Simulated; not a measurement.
# The substitutional impurity Li_Ca in CaO (Fm-3m) at charge +1, part 2 of 2

One charge state (+1) of a substitutional impurity in CaO (Fm-3m), run in a cell of 54 host atoms with 1 Ca taken out and 1 Li put in.

Plane-wave PAW DFT, r2SCAN; relaxation and single points of a defect supercell at fixed charge in a uniform background.

So far: Set-up; Relaxation, r2SCAN.

### Step 3. Levels and charges at this geometry

Level of this step: plane-wave PAW DFT, r2SCAN; single point of a charged defect supercell on the structure relaxed with r2SCAN; PAW set soft_1.

The relaxed structure is kept and the sampling changed to a 2×2×2 shifted mesh. This run also reports how far each state near the gap is spread.

The sampling is now a 2×2×2 shifted mesh.

Input file qp1.point/input.yaml:

```yaml
crystal:
  checkpoint: "../qp1.relax_smeared.run"
  host: checkpoint
total_charge: 1
basis:
  ecutwfc: 500
  xc_grid: 2
hamiltonian:
  xc: r2scan
  pseudopotentials: { kind: paw, paw: { folder: soft_1 } }
kpoints:
  mp_grid: { grid: [2, 2, 2], shift: [0.5, 0.5, 0.5] }
scf:
  occupations: { method: fermi_dirac, width: 0.01 }
  max_iter: 60
output:
  forces: true
  eigenvalues: true
  charged_corrections:
    epsilon: 3.85
    static_epsilon: 16.67
    defect_position: [0.666667, 0.666667, 0.333333]
  eigenstates: { localisation: true }
  populations: true
  band_densities: [{ bands: [v1, v1] }, { bands: [c1, c1] }]
  write_density: true
  write_potential: true
  volumetric_format: npy
checkpoint:
  read: "../qp1.relax_smeared.run"
  write: "../qp1.point.run"
  compress: false
  write_wavefunctions: false
  write_every: 100000
```

Run with:

```
$ dft run input.yaml --threads 4 --pin off --max-ram 15073MiB --backend cpu --events-out ev --progress --plain --runs-dir out
```

Numbers of over 12 decimals in the logs are rounded to 6 here.

What it wrote:

```text
[...]
crystal.checkpoint: the structure is that of <dir>, a `relax` run, at its step 5: its result, under r2scan at a charge of 1 e; 54 atoms read, 0 with a starting moment; crystal.structure_sha256 for this input is
[...]
Crystal: 54 atoms, lattice volume = 744.345 Å³
Basis set: ecut = 500 eV, 18883 PW (Γ), exchange–correlation on 150×150×150 points (8 copies of the dense FFT grid, shifted against one another)
Bands: 266, of which v1, the nominal top of the filled ones, is band 212 counted from 1 (211 counted from 0)
Symmetry: 1 space group operations
[...]
k-points: 4 of 8 (time reversal used)
[...]
SCF iter  11: F=-63026.178270 eV  HF=-63026.178270 eV  |F-HF|=3.62e-8  |Δ(HF+E_count)|=   6.33e-8  Δρ=2.04e-6  dr2=6.81e-8  dr2_τ=1.72e-9  ethr=2.36e-11  ⟨swp⟩=22.0  Hψ=8468  notcnv=0
SCF 1 converged in 11 iterations: F = -63026.178270 eV  dr2 = 6.81e-8
[...]
SCF converged after 11 iterations
Free energy (F): -63026.178270 eV
[...]
Internal energy: -63026.163302 eV  (E = F + TS)
E sigma→0 (E₀):  -63026.170786 eV
Entropy (-TS):   -0.014968 eV (-0.277 meV/atom)
Fermi energy:    6.889975 eV
[...]
--- Forces (eV/Å), atoms counted from 1 ---
  atom   1  Ca     0.00602021     0.01074067     0.01108465
  atom   2  O      0.00493099    -0.00751177     0.00566900
  [... 6 atoms left out ...]
  atom   9  Ca    -0.00365965     0.00111291     0.00255197
  [... 18 atoms left out ...]
  atom  28  O      0.00585483     0.01377383     0.00751298
  [... 3 atoms left out ...]
  atom  32  O      0.00847125     0.01129273     0.01122145
  [... 1 atom left out ...]
  atom  34  O      0.00184650    -0.01073829    -0.01506691
  [... 9 atoms left out ...]
  atom  44  O      0.01063536     0.00856876     0.01116080
  atom  45  Ca     0.00036852    -0.00666123    -0.00145109
  atom  46  O     -0.01390056    -0.00710259    -0.00989857
  [... 2 atoms left out ...]
  atom  49  Ca    -0.00470253    -0.00789416    -0.00640271
  atom  50  O     -0.01423987    -0.01138492    -0.01582384
  atom  51  Li     0.00514257    -0.00024485    -0.00464336
  [... 3 atoms left out ...]
  max |Σ_I F_I| component: 3.42e-2 eV/Å
--- Charged-cell corrections in eV (Makov–Payne, q = +1.000 e, ε = 3.850 of the electrons, 16.670 with the ions) ---
[...]
E_corr1          = +0.595995  (monopole, q²α_M/2εL)
  F Makov-Payne    = n/a  (the rows are of the electrons' constant alone; dft place-levels tells what screens the charge)
[...]
--- Band table (eV) ---
[...]
[... further k-points left out ...]
--- Löwdin populations: 54 sites ---
  site symbol       q [e]
     0     Ca      8.3304
     1      O      7.3215
  [... 6 atoms left out ...]
     8     Ca      8.3273
  [... 18 atoms left out ...]
    27      O      7.2968
  [... 3 atoms left out ...]
    31      O      7.2955
  [... 1 atom left out ...]
    33      O      7.2995
  [... 9 atoms left out ...]
    43      O      7.2939
    44     Ca      8.3272
    45      O      7.2972
  [... 2 atoms left out ...]
    48     Ca      8.3271
    49      O      7.2960
    50     Li      2.3190
  [... 3 atoms left out ...]
  spilling = 0.017633 (of n_electrons = 424.000000)
--- Band densities, each state counted as filled ---
  window                                       electrons  max residual (eV)  cut levels
  bands: [v1, v1]                               2.000000             3.9e-6           1
  bands: [c1, c1]                               2.000000             3.9e-6           1
```

Elapsed: 1.8 min, on 4 threads of Intel Xeon Platinum 8259CL at 2.50GHz (Skylake/Cascade Lake), shared host; peak memory 4.6 GiB.

The column dr2 measures how far the density is from self-consistency, as an energy; F and HF (Harris–Foulkes) agree once it is small.

Under r2SCAN at a 2×2×2 shifted mesh the largest force component on this structure is 0.02 eV/Å.

States next to the filling edge at the first k-point, on the run's own zero (eigenstates.tsv). The participation number counts the atoms that a state is spread over, of 54; bands count from 0.

```csv
spin,band,energy (eV),occupation,participation,largest share on,share
both,205,6.682,2.00,24.2,O32,0.07
both,206,6.682,2.00,24.3,O34,0.07
both,207,6.694,2.00,22.0,O50,0.06
both,208,6.730,2.00,12.9,O44,0.18
both,209,6.730,2.00,13.1,O32,0.17
both,210,6.843,1.98,30.3,O44,0.04
both,211,6.983,0.00,28.8,O44,0.05
both,212,6.983,0.00,28.8,O50,0.05
both,213,11.957,0.00,44.0,Ca5,0.03
both,214,11.959,0.00,43.9,Ca47,0.03
both,215,11.959,0.00,43.9,Ca5,0.03
```

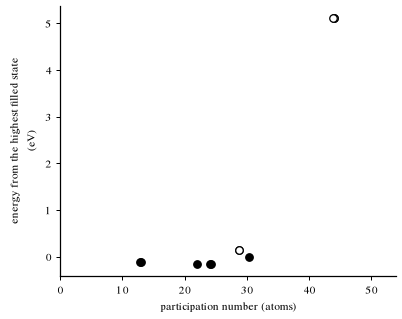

States next to the filling edge at the first k-point: energy against spread. Filled marks are occupied, open marks empty.

Valence electrons by atom (Löwdin), nearest atoms first, with the excess over far atoms of the same element, which can also hold differences between inequivalent host sites (the log counts sites from 0):

```csv
atom,distance from the centre (Å),electrons,excess
Li51,0.08,2.319,-
O34,2.42,7.300,-0.022
O28,2.44,7.297,-0.025
O46,2.44,7.297,-0.024
O32,2.45,7.295,-0.026
O50,2.46,7.296,-0.026
O44,2.46,7.294,-0.028
Ca49,3.34,8.327,-0.004
```

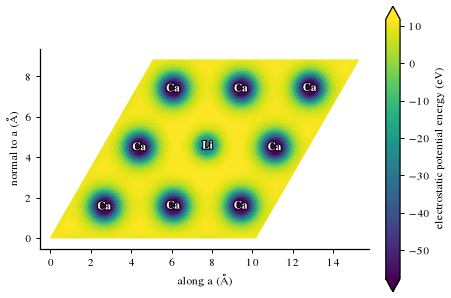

Electrostatic potential energy in the ac plane at fractional y = 0.667, through the centre, with atoms of Ca and Li within 0.45 Å of it. With pseudopotentials it is smooth inside the atoms' cores, unlike the true potential.

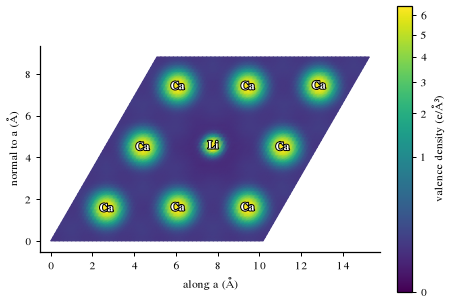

Valence density in the ac plane at fractional y = 0.667, through the centre, with atoms of Ca and Li within 0.45 Å of it. It is the smooth field of the valence electrons, not physical close to the nuclei. The colour scale is stretched toward low values.

From the caveats of place-levels on the r2SCAN run of this state at a 2×2×2 shifted mesh, each cut to its opening words:

- charge +1: it parts from the run at its places by a charge that spreads by about 4 Å along one vector (1.4 Å or more is wide), by its potential at epsilon 3.85, taken for [...]
- charge +1: a band-filling correction moves a carrier to the host's band edge, which changes its energy by -0.164 eV
- charge +1: its alignment with the host at atomic sites is doubtful: the cell is too small to show whether the defect's potential has decayed: take a larger one

### Step 4. What came out

```
charge                                                                 : +1
total moment                                                           : none, the run has no spin polarisation
energy gained in the first finished relaxation of this state as set up : 0.69 eV, from the randomly displaced start
largest displacement from the ideal sites                              : 0.08 Å
neighbours of Li51                                                     : O 2.35, O 2.42, O 2.43, O 2.47, O 2.48, O 2.54 Å
move of Li51 off its site                                              : 0.08 Å
states at the filling edge                                             : filled in part
```

What this shows: At charge +1 the cell relaxes by 0.69 eV from its start (a figure that depends in part on that start) in its first finished relaxation; after the last one (r2SCAN) atoms stand up to 0.08 Å from the ideal sites. place-levels (r2SCAN) holds charge +1 at 0 μB (lowest) and 2 μB (0.00 eV over the lowest), and puts (+1/0) at 0.00 eV (with band filling) above the valence top, with a gap of 4.20 eV. The energy fell by 0.693 eV from the randomly displaced start; against the sites as typed, Li51 ends farthest off, by 0.08 Å, once the mean shift is taken out. Against a neutral run at the same places, place-levels reads the difference in charge as wide (4.01 Å where it is widest against the cell, wide from 1.44 Å); the carrier so read can be that of either run. Under r2SCAN at a 2×2×2 shifted mesh, some levels at the filling edge are filled in part, under a smearing of 0.01 eV. Under r2SCAN at a 2×2×2 shifted mesh, the place-levels run that reads this state adds a band-filling term of -0.16 eV, which it does where it finds carriers beyond a band edge of the host. Fixed occupations did not converge here, and a width of 0.01 eV did. Limits: r2SCAN makes the gap too small and tends to spread out bound carriers.

[Logs are printed without paths, hosts, clocks, repeated set-up lines and the standing remarks that a program may print on its own settings, such as how far it seeks lower states.]

[Hosts, paths, dates, database ids (printed as entryN), source tags and the programs' standing remarks are cut or masked in the printed files.]

[A defect's name tells the site on which it was built; relaxed atoms can leave that site.]

[For some hosts the program warned that the k-mesh of the response run may be too coarse for force constants and the static dielectric constant; such warnings are not shown here.]
